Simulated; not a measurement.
**From PBE to G0W0: CdS (Greenockite)**

Wanted: the fundamental gap of CdS (Greenockite) with a many-body correction, and what it costs.

Method: PBE, then G0W0 on it, plane waves, PAW.

**What was measured.**

- Gap 2.44 eV: direct optical gap from Tauc plot of (alpha h nu)^2; UV-Vis diffuse reflectance, Tauc plot; powder (hydrothermally grown snowflake-like CdS powder, without cocatalyst) (“Electric double layer-mediated polarization field for optimizing photogenerated carrier dynamics and thermodynamics”, 2023, pmc:10275871).

- Gap 2.5809 ± 0.0002 eV: A gap, Gamma7c-Gamma9v, natural isotopic composition; exciton reflectance; bulk crystal (natural CdS) (quoted in “Isotope dependence of band-gap energy”, 2008, arxiv:0807.2152).

- Gap 2.5963 ± 0.0002 eV: B gap, Gamma7c-Gamma7v, natural isotopic composition; exciton reflectance; bulk crystal (natural CdS) (quoted in “Isotope dependence of band-gap energy”, 2008, arxiv:0807.2152).

**1. Set-up**

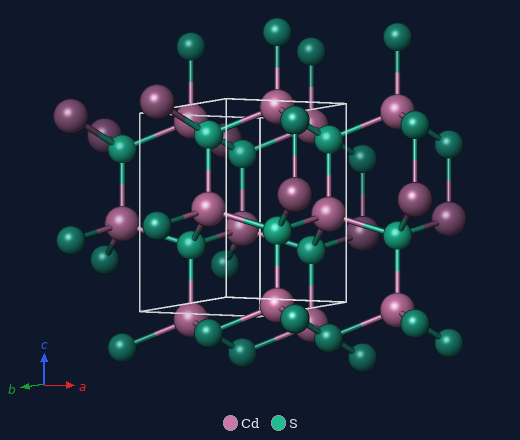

The starting structure, seen from a free direction (cadmium pink, sulfur teal). 2×2×1 cells are drawn. Some periodic images of atoms are drawn too.

The cell and positions come from the Crystallography Open Database and are kept as given unless a step says otherwise.

**2. Bands along the symmetry lines**

The cheap functional maps the bands first; the places of the edges decide which points the dearer methods must see.

This step: DFT, PBE, plane waves, PAW; PAW set soft_1.

Input file input.yaml:

```yaml
crystal:
  lattice:
    - [4.137, 0.0, 0.0]
    - [-2.0685, 3.5827470955, 0.0]
    - [0.0, 0.0, 6.7144]
  atoms:
    - { symbol: Cd, position: [0.6666666667, 0.3333333333, 0.0] }
    - { symbol: Cd, position: [0.3333333333, 0.6666666667, 0.5] }
    - { symbol: S, position: [0.6666666667, 0.3333333333, 0.375] }
    - { symbol: S, position: [0.3333333333, 0.6666666667, 0.875] }
kpoints:
  mp_grid: { grid: [6, 6, 4] }
  band_path:
    path:
      - [[0.0, 0.0, 0.0], [0.5, 0.0, 0.0], [0.33333333, 0.33333333, 0.0], [0.0, 0.0, 0.0], [0.0, 0.0, 0.5], [0.5, 0.0, 0.5], [0.33333333, 0.33333333, 0.5], [0.0, 0.0, 0.5]]
      - [[0.5, 0.0, 0.5], [0.5, 0.0, 0.0]]
      - [[0.33333333, 0.33333333, 0.5], [0.33333333, 0.33333333, 0.0]]
    npoints: 10
hamiltonian:
  xc: pbe
  pseudopotentials: { kind: paw, paw: { folder: soft_1 } }
scf:
  occupations: { method: fermi_dirac, width: 0.02 }
  n_extra_bands: 5
output:
  eigenvalues: true
  write_density: true
  write_potential: true
  elf: true
  volumetric_format: npy
```

The run is started by

```sh
$ dft run input.yaml --threads 4 --pin off --max-ram 138240MiB --backend cuda --events-out ev --progress --plain --runs-dir out --devices 1 --max-vram 26GiB
```

Numbers of over 12 decimals in the logs are rounded to 6 here.

The log of the run:

```text
scf.n_extra_bands = 5 over 26 filled bands (N_el = 52.0): the run solves 31 bands
GPUs: using 1 of 1 available (devices: 1).
Engine: dft, x86_64-unknown-linux-gnu
Pseudopotentials: kind: paw
Pseudopotential: Cd, paw, valence charge 20, recommended cutoff 420 eV (normal), soft_1/Cd.paw
Pseudopotential: S, paw, valence charge 6, recommended cutoff 420 eV (normal), soft_1/S.paw
Functional definition: PBE
  parameter kappa = 0.804
  parameter beta = 0.066725
  exchange = pbe_x(kappa = kappa, mu = beta*pi^2/3)
  correlation = pbe_c(beta = beta)
device memory: the entry about to start is reckoned to put 1.3 GiB on a device that reports 69.1 GiB free (of which the cap on the GPU budget leaves the run 26.0 GiB)
GPU FFT provider: cuFFT
GPU libraries: cuBLAS 13.8.2, cuFFT 12.4.0, cuSOLVER 12.3.4
Crystal: 4 atoms, lattice volume = 99.520 Å³
Basis set: ecut = 420 eV, 1943 PW (Γ)
Bands: 31, of which v1, the nominal top of the filled ones, is band 26 counted from 1 (25 counted from 0)
Symmetry: 12 space group operations
Space group: P63mc (ITA 186), of the structure as read, at distance tolerance 4.6e-5 Å
k-points: 21 of 144 (time reversal used)
Non-local potential: Cd, projectors of the file, l = 0: 3, l = 1: 2, l = 2: 2, l = 3: 1
Non-local potential: S, projectors of the file, l = 0: 2, l = 1: 2, l = 2: 1
PAW form: soft (Blöchl's): semilocal exchange-correlation on the pseudo side does not see the compensation charge
PAW one-centre angular grid: Cd, 590 points (default); XC on 64 Gauss nodes
PAW one-centre angular grid: S, 110 points (default); XC on 64 Gauss nodes
Initial density: superposition of atomic densities (chi_scale 0.1, normalization cell, long waves kept (reshape's long-wave potential 0.00 eV rms))
Initial wavefunctions: pseudopotential atomic-orbital guess
GPU buffer pool allocated for 40500 grid points (all kernels)
GPU transforms: local potential and band sums: pruned to the plane-wave sphere, on 27×27×45
Functional: x = pbe(κ = 0.804, μ = 0.219515), c = pbe(β = 0.066725)
SCF iter   1: F=—  HF=-18315.915383 eV  |F-HF|=—  |Δ(HF+E_count)|=         —  Δρ=2.85e-2  dr2=7.11e-1  ethr=3.10e-3  ⟨swp⟩=7.2  Hψ=2910  notcnv=0
preconditioner: auto → Resta (q_TF=auto, 2.449 Å⁻¹)  ε∞=4.7  [insulator: Δε(μ)=1.431 eV  Ē_g=11.540 eV  σ=0.020 eV  W_gap=1.00  n_scr=22 (ndim 8)  ℏωp=22.3 eV  f_vac=0.073  D(μ)=0.00/eV (n_scr^D=0)  ε∞_Penn≈4.7]
SCF iter   2: F=—  HF=-18315.768233 eV  |F-HF|=—  |Δ(HF+E_count)|=   1.47e-1  Δρ=1.38e-2  dr2=1.69e-1  ethr=1.37e-3  ⟨swp⟩=2.9  Hψ=1246  notcnv=0  defer=21
SCF iter   3: F=—  HF=-18315.758511 eV  |F-HF|=—  |Δ(HF+E_count)|=   9.72e-3  Δρ=4.65e-3  dr2=2.05e-2  ethr=3.24e-4  ⟨swp⟩=2.0  Hψ=831  notcnv=0  defer=21
SCF iter   4: F=—  HF=-18315.761477 eV  |F-HF|=—  |Δ(HF+E_count)|=   2.97e-3  Δρ=1.06e-3  dr2=1.57e-3  ethr=3.93e-5  ⟨swp⟩=2.1  Hψ=1036  notcnv=0  defer=21
SCF iter   5: F=—  HF=-18315.763380 eV  |F-HF|=—  |Δ(HF+E_count)|=   1.90e-3  Δρ=4.23e-4  dr2=2.37e-4  ethr=3.02e-6  ⟨swp⟩=2.5  Hψ=1077  notcnv=0  defer=21
SCF iter   6: F=—  HF=-18315.763258 eV  |F-HF|=—  |Δ(HF+E_count)|=   1.22e-4  Δρ=7.52e-5  dr2=6.42e-6  ethr=4.56e-7  ⟨swp⟩=2.0  Hψ=1086  notcnv=0  defer=21
SCF iter   7: F=—  HF=-18315.764557 eV  |F-HF|=—  |Δ(HF+E_count)|=   1.30e-3  Δρ=1.67e-5  dr2=3.47e-7  ethr=1.23e-8  ⟨swp⟩=2.0  Hψ=1029  notcnv=0  defer=21
SCF iter   8: F=-18315.764558 eV  HF=-18315.764558 eV  |F-HF|=4.02e-8  |Δ(HF+E_count)|=   8.86e-7  Δρ=4.37e-6  dr2=2.39e-8  ethr=1.92e-10  ⟨swp⟩=8.7  Hψ=2419  notcnv=0
SCF 1 converged in 8 iterations: F = -18315.764558 eV  dr2 = 2.39e-8
  greatest PAW one-centre occupation: 1.000 electrons in one spin orbital (limit 2), on the Cd atom at site 1 (counted from 0), in its partial waves of l = 0
device memory: the entry about to start is reckoned to put 3.3 GiB on a device that reports 69.1 GiB free (of which the cap on the GPU budget leaves the run 26.0 GiB)
NSCF: frozen V_eff on 93 k-points, pencils in batches of 32, up to order 140
SCF converged after 8 iterations
Free energy (F): -18315.764558 eV
Harris-Foulkes:  -18315.764558 eV  (|F-HF|=4.02e-8)
Internal energy: -18315.764558 eV  (E = F + TS)
E sigma→0 (E₀):  -18315.764558 eV
Fermi energy:    7.483127 eV
--- Per-component energies (eV) ---
  E_band       = -1014.965001
  E_kinetic    = 1092.679240
  E_local      = -8096.676353  (includes V_loc(G=0)·N_el)
  E_nonlocal   = 309.127717
  E_hartree    = 3685.362640
  E_xc         = -491.560515
  E_vxc        = -558.337875  (∫ρ·V_xc dr)
  E_paw        = -9415.002208  (= ΣΔE_a)
  E_vpaw       = -1132.477960  (= ΣTr[D̂ρ^β])
  E_aug_tail   = 0.000705  (compensation charges beyond the density's cutoff)
  E_ewald      = -5399.695785
  E_smearing   = -0.000000  (= −TS)
  E_closure    = -0.000000  (closes the sum)
  Σ components = -18315.764558   (vs F -18315.764558, Δ=0.00e0)
--- Band table (eV; the first three rows and the last of 21) ---
  k-point 0: bands = [... 22 lower, 6.0971, 6.8233, 6.8668, 6.8668, 8.0844, 9.6683, 13.3259, 13.3259, ... 1 higher]
  k-point 1: bands = [... 22 lower, 6.2033, 6.2033, 6.7469, 6.7469, 8.9700, 9.7429, 13.1724, 13.3954, ... 1 higher]
  k-point 2: bands = [... 22 lower, 6.4683, 6.4683, 6.4683, 6.4683, 9.7279, 9.7279, 13.0506, 13.0506, ... 1 higher]
  k-point 20: bands = [... 22 lower, 4.4523, 4.4523, 5.7454, 5.7454, 11.2753, 11.2753, 12.9577, 12.9577, ... 1 higher]
```

It took 9.9 s on 1 × NVIDIA H100 80GB HBM3 (shared by 3 runs) with 4 threads of AMD EPYC 7R13 (Zen 3), shared host; peak memory 0.95 GiB.

The column dr2 measures how far the density is from self-consistency, as an energy; F and HF (Harris–Foulkes) agree once it is small.

This step gave:

- filled bands: 26
- gap: 1.218 eV
- valence top at: Γ
- conduction bottom at: Γ
- least direct gap: 1.218 eV

The gap is direct, at Γ.

Electronic bands along the path, in eV, zero at the top of the highest nominally filled band:

```
    point  band 23  band 24  band 25  band 26  band 27  band 28  band 29  band 30
        Γ    -0.77    -0.04     0.00     0.00     1.22     2.80     6.46     6.46
        M    -2.65    -1.88    -1.30    -0.74     3.72     3.89     5.11     6.41
        K    -3.09    -1.86    -1.86    -1.62     4.63     5.11     5.11     7.16
        Γ    -0.77    -0.04     0.00     0.00     1.22     2.80     6.46     6.46
        A    -0.40    -0.40    -0.40    -0.40     2.86     2.86     6.18     6.18
        L    -1.34    -1.34    -1.33    -1.33     3.49     3.49     5.39     5.39
        H    -2.41    -2.41    -1.12    -1.12     4.41     4.41     6.09     6.09
        A    -0.40    -0.40    -0.40    -0.40     2.86     2.86     6.18     6.18
jump to L    -1.34    -1.34    -1.33    -1.33     3.49     3.49     5.39     5.39
        M    -2.65    -1.88    -1.30    -0.74     3.72     3.89     5.11     6.41
jump to H    -2.41    -2.41    -1.12    -1.12     4.41     4.41     6.09     6.09
        K    -3.09    -1.86    -1.86    -1.62     4.63     5.11     5.11     7.16
```

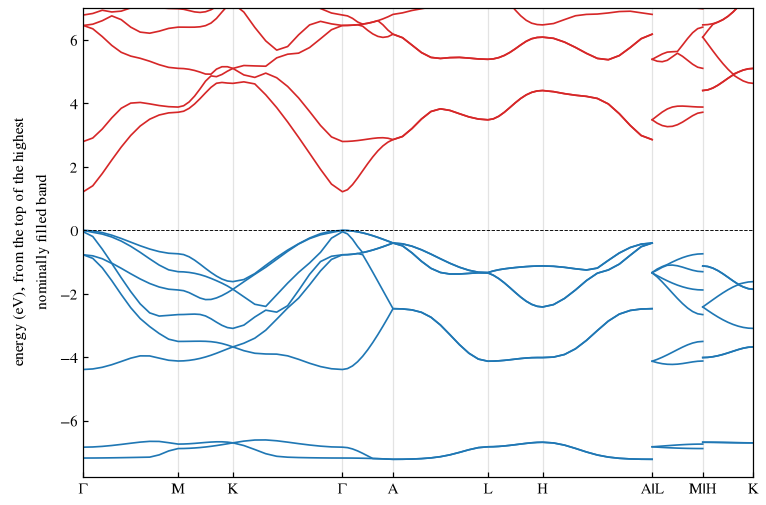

Electronic bands along the path; lines of filled and empty bands in two colours.

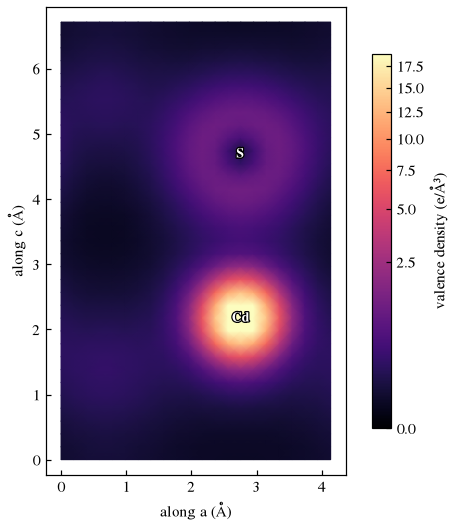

Valence density in the ac plane at fractional y = 0.333, with atoms of Cd and S within 0.2 Å of it. It is the smooth field of the valence electrons, not physical close to the nuclei. The map starts off the cell's origin, so that atoms lie inside it. The colour scale is stretched toward low values.

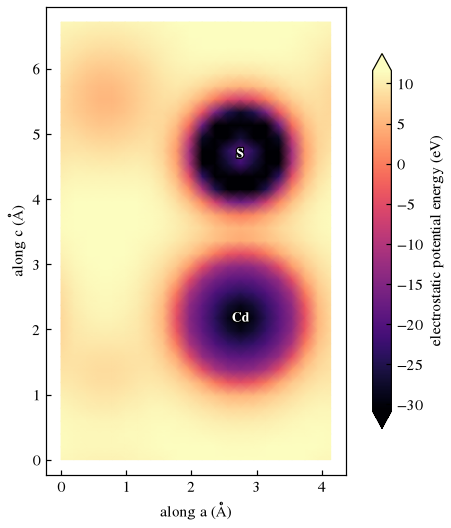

Electrostatic potential energy in the ac plane at fractional y = 0.333, with atoms of Cd and S within 0.2 Å of it. With pseudopotentials it is smooth inside the atoms' cores, unlike the true potential. The map starts off the cell's origin, so that atoms lie inside it.

(Continued in part 2 of 2.)

[Paths, hosts, dates, memory and timing lines, banners, echoed tables and standing remarks are left out of the program output.]

[Logs are printed without paths, hosts, clocks, repeated set-up lines and the standing remarks that a program may print on its own settings, such as how far it seeks lower states.]

[Runs of the session that timed out or met a known fault of the program may be left out.]

[Cells called generated may have been cut or substituted from an entry of the Crystallography Open Database or the Materials Project.]

[Hosts, paths, dates, database ids (printed as entryN), source tags and the programs' standing remarks are cut or masked in the printed files.]
